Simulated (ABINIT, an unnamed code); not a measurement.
# Quasiparticle gap of GaP (F-43m) in ABINIT, part 3 of 3

Wanted: ground state, empty states, screening and self-energy for GaP (F-43m).

ABINIT 10.8.3.22 (patched build); PBE and many-body steps on it, plane waves. Known limits of the many-body steps: not at the basis limit; exchange with frozen shells missing; no spin-orbit coupling; coarse k mesh.

So far. Step 4 (Empty states on the mesh, 4×4×4 mesh, 40 bands): On this mesh the gap is 1.653 eV. Step 5 (Screening, 4×4×4 mesh, 36 bands, screening to 98 eV): Local fields lower ε∞ by 8 %. On a Γ-centred mesh this coarse the value itself is usually too large, while a short band sum pulls it down.

## (6) Self-energy, 4×4×4 mesh, 36 bands, screening to 98 eV

The self-energy is evaluated for the states that the input lists, and the levels follow from it, in one-shot runs by the linearised quasiparticle equation.

This step: G0W0 on PBE, plane waves, norm-conserving pseudopotentials.

run.abi reads:

```
acell 3*1.0 Angstrom
rprim 
  0.000000000000 2.725250000000 2.725250000000
  2.725250000000 0.000000000000 2.725250000000
  2.725250000000 2.725250000000 0.000000000000
ntypat 2
znucl 31 15
natom 2
typat 1 2
xred 
  0.000000000000 0.000000000000 0.000000000000
  0.250000000000 0.250000000000 0.250000000000
pp_dirpath "pseudos"
pseudos "Ga.upf, P.upf"
ecut 36
ngkpt 4 4 4
nshiftk 1
shiftk 0 0 0
kptopt 1
chksymbreak 0
istwfk *1
occopt 1
irdwfk 1
optdriver 4
nband 36
gwcalctyp 0
ecutsigx 36
symsigma 1
nkptgw 2
kptgw 
  0.0000000000 0.0000000000 0.0000000000
  0.5000000000 0.5000000000 0.0000000000
bdgw 
  7 13
  8 11
ecuteps 3.6
irdscr 1
ppmodel 1
indata_prefix "in"
outdata_prefix "out"
tmpdata_prefix "tmp"
```

On the command line:

```bash
$ abinit run.abi > log
```

Numbers of over 12 decimals in the logs are rounded to 6 here.

Output:

```text
.Version 10.8.3.22 of ABINIT. v10.8.2 released Aug 2026.

 Symmetries : space group F-4 3 m (#216); Bravais cF (face-center cubic)
[... echo of the input left out ...]
== DATASET  1 ==================================================================
-   mpi_nproc: 1, omp_nthreads: -1 (-1 if OMP is not activated)

--- !DatasetInfo
iteration_state: {dtset: 1, }
dimensions: {natom: 2, nkpt: 8, mband: 36, nsppol: 1, nspinor: 1, nspden: 1, mpw: 2832, }
cutoff_energies: {ecut:  36.0, pawecutdg:  -1.0, }
electrons: {nelect:   1.80000000E+01, charge:   0.00000000E+00, occopt:   1.00000000E+00, tsmear:   1.00000000E-02, }

 SIGMA: Calculation of the GW corrections

 Based on a program developped by R.W. Godby, V. Olevano, G. Onida, and L. Reining.
 Incorporated in ABINIT by V. Olevano, G.-M. Rignanese, and M. Torrent.
.Using double precision arithmetic ; gwpc =  8

[... cell and pseudopotentials left out ...]
--------------------------------------------------------------------------------

 ==== K-mesh for the wavefunctions ====
 Number of points in the irreducible wedge :     8
[... list of points left out ...]
 Together with 24 symmetry operations and time-reversal symmetry
 yields    64 points in the full Brillouin Zone.

 ==== Q-mesh for screening function ====
 Number of points in the irreducible wedge :     8
[... list of points left out ...]
 Together with 24 symmetry operations and time-reversal symmetry
 yields    64 points in the full Brillouin Zone.

 vcoul_init : cutoff-mode = AUXILIARY_FUNCTION
 q-points for optical limit:   1
     1)      0.000010    0.000020    0.000030
 setmesh: FFT mesh size selected  =    40x   40x   40
          total number of points  =        64000

 Number of electrons calculated from density =   18.0000; Expected =   18.0000
 average of density, n =  0.065891
 r_s =    1.5359
 omega_plasma =   24.7610 [eV]

 === KS Band Gaps ===
  >>>> For spin  1
   Minimum direct gap =   1.8169 [eV], located at k-point      :   0.0000  0.0000  0.0000
   Fundamental gap    =   1.6526 [eV], Top of valence bands at :   0.0000  0.0000  0.0000
                                       Bottom of conduction at :   0.5000  0.5000  0.0000
 SIGMA fundamental parameters:
 PLASMON POLE MODEL  1
 number of plane-waves for SigmaX                 2741
 number of plane-waves for SigmaC and W             89
 number of plane-waves for wavefunctions          2741
 number of bands                                    36
 number of independent spin polarizations            1
 number of spinorial components                      1
 number of k-points in IBZ                           8
 number of q-points in IBZ                           8
 number of symmetry operations                      24
 number of k-points in BZ                           64
 number of q-points in BZ                           64
 number of frequencies for dSigma/dE                 9
 frequency step for dSigma/dE [eV]                0.25
 number of omega for Sigma on real axis              0
 max omega for Sigma on real axis  [eV]           0.00
 zcut for avoiding poles [eV]                     0.10

 EPSILON^-1 parameters (SCR file):
 dimension of the eps^-1 matrix on file             89
 dimension of the eps^-1 matrix used                89
 number of plane-waves for wavefunctions          2741
 number of bands                                    36
 number of q-points in IBZ                           8
 number of frequencies                               2
 number of real frequencies                          1
 number of imag frequencies                          1

 matrix elements of self-energy operator (all in [eV])

 Perturbative Calculation

--- !SelfEnergy_ee
iteration_state: {dtset: 1, }
kpoint     : [   0.000,    0.000,    0.000, ]
spin       : 1
KS_gap     :    1.817
QP_gap     :    2.378
Delta_QP_KS:    0.561
data: !SigmaeeData |
     Band     E0 <VxcDFT>   SigX SigC(E0)      Z dSigC/dE  Sig(E)    E-E0       E
        7   4.357 -12.838 -14.651   1.781   0.783  -0.278 -12.864  -0.025   4.332
        8   4.357 -12.838 -14.651   1.781   0.783  -0.278 -12.864  -0.025   4.332
        9   4.357 -12.838 -14.651   1.781   0.783  -0.278 -12.864  -0.025   4.332
       10   6.174 -12.306  -7.906  -3.722   0.790  -0.266 -11.770   0.536   6.710
       11   8.244 -10.862  -6.778  -3.630   0.796  -0.256 -10.501   0.362   8.606
       12   8.244 -10.862  -6.778  -3.630   0.796  -0.256 -10.501   0.362   8.606
       13   8.244 -10.862  -6.778  -3.630   0.796  -0.256 -10.501   0.362   8.606

--- !SelfEnergy_ee
iteration_state: {dtset: 1, }
kpoint     : [   0.500,    0.500,    0.000, ]
spin       : 1
KS_gap     :    4.335
QP_gap     :    5.088
Delta_QP_KS:    0.752
data: !SigmaeeData |
     Band     E0 <VxcDFT>   SigX SigC(E0)      Z dSigC/dE  Sig(E)    E-E0       E
        8   1.674 -11.507 -14.675   2.583   0.767  -0.303 -11.956  -0.449   1.225
        9   1.674 -11.507 -14.675   2.583   0.767  -0.303 -11.956  -0.449   1.225
       10   6.010  -9.355  -5.501  -3.478   0.808  -0.238  -9.051   0.304   6.313
       11   6.179 -10.511  -6.390  -3.529   0.802  -0.247 -10.036   0.475   6.654

== END DATASET(S) ==============================================================
================================================================================

 -outvars: echo values of variables after computation  --------
           etotal      0.0000000000E+00
            nband          36
             nkpt           8
          spgroup         216
 [... the other variables as echoed above ...]

 Calculation completed.
```

This step gave:

* G0W0 gap on the points computed: 1.981 eV
* starting gap on the mesh: 1.653 eV
* k of the valence top: 0, 0, 0
* k of the conduction bottom: 0.5, 0.5, 0
* Z at the valence top: 0.783
* Z at the conduction bottom: 0.808
* least direct G0W0 gap on the computed points: 2.378 eV

The gap on the mesh goes from 1.65 eV to 1.98 eV, a correction of +0.33 eV.

Limits: finite bands, cutoff and mesh; exchange with frozen shells missing; no spin-orbit coupling; coarse k mesh. v1 is the top filled band, c1 the lowest empty one. Levels before and after the correction, in eV, zero at the valence-band top of each column:

```csv
,conduction bottom,valence top
Kohn-Sham,1.65,0.00
G0W0,1.98,0.00
```

```csv
,level,energy (eV)
Kohn-Sham,Γ v3-v1,0.000
Kohn-Sham,Γ c1,1.817
Kohn-Sham,Γ c2-c4,3.887
Kohn-Sham,(0.5 0.5 0) v2-v1,-2.683
Kohn-Sham,(0.5 0.5 0) c1,1.653
Kohn-Sham,(0.5 0.5 0) c2,1.822
G0W0,Γ v3-v1,0.000
G0W0,Γ c1,2.378
G0W0,Γ c2-c4,4.274
G0W0,(0.5 0.5 0) v2-v1,-3.107
G0W0,(0.5 0.5 0) c1,1.981
G0W0,(0.5 0.5 0) c2,2.322
```

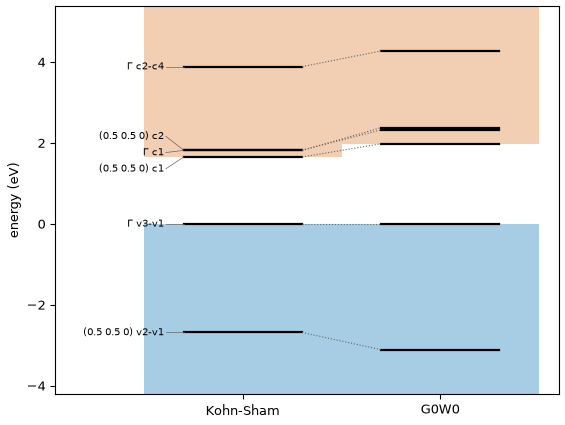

Levels before and after the correction. Shaded: valence and conduction bands.

## (8) Summary of results

```yaml
pbe_gap: 1.59 eV, indirect
g0w0_gap_on_the_mesh: 1.98 eV
g0w0_gap_over_the_zone_rigid_shift: 1.92 eV
gw_settings: 4×4×4 mesh, 36 bands, screening to 98 eV, Godby-Needs plasmon pole
known_limits: not at the basis limit; exchange with frozen shells missing; no spin-orbit coupling; coarse k mesh
```

**Reading.** G0W0 moves the gap on the mesh from 1.65 eV to 1.98 eV (+0.33 eV), with Z of 0.78 and 0.81 at the edges. The mesh misses the band edges by 0.06 eV in all; a rigid shift gives 1.92 eV for the zone. Local fields lower the RPA ε∞ on this mesh from 19.54 to 17.95; a Γ-centred mesh this coarse tends to raise both, most where the direct gap is narrow, while a short band sum lowers them. Only 2 of the mesh's irreducible points were corrected, so a valley elsewhere could overtake. The dearest step here is «bands along the symmetry lines». Against experiment, by G0W0@PBE: the gap of 1.92 eV lies −0.33 eV from the measured 2.25 ± 0.04 eV (indirect, 300 K, on Si, 2020). The calculation has static nuclei and no excitons; a measured gap holds zero-point and thermal motion, which mostly lowers it. Bands and cutoff are finite, so the gap is not at the basis limit. The miss can reach some tenths of an eV and take either sign; the mesh is an error of its own. In the G0W0 run levels were corrected at 2 k points alone, so a gap called «on the mesh» is the least over those, and an edge elsewhere would be missed. A denser mesh or path gives a starting gap of 1.59 eV: the GW mesh misses a band edge, so its gaps are not the fundamental one. The 4×4×4 mesh is coarse for this cell, which bears on the long-range parts of exchange and screening. The norm-conserving file of at least one element keeps a d shell over frozen s and p shells of the same row. Exchange with those shells is missing from the self-energy, an error of 0.3 to 0.9 eV in cases checked, whose sign depends on which edge lies on those atoms. The many-body steps are scalar-relativistic: spin-orbit coupling is not in them.

[Paths, hosts, dates, memory and timing lines, banners, echoed tables and standing remarks are left out of the program output.]

[Logs are printed without paths, hosts, clocks, repeated set-up lines and the standing remarks that a program may print on its own settings, such as how far it seeks lower states.]

[Runs of the session that timed out or met a known fault of the program may be left out.]

[Hosts, paths, dates, database ids (printed as entryN), source tags and the programs' standing remarks are cut or masked in the printed files.]

[G0W0 gaps are taken among the corrected bands and points alone; a level outside them can change the order at an edge.]

[Where the unnamed code stands beside ABINIT at settings called matched, ABINIT's density can come from a denser mesh and the files from another edition; pairs whose starting gaps differed by over 0.03 eV were left out, so agreement reads better than it is.]
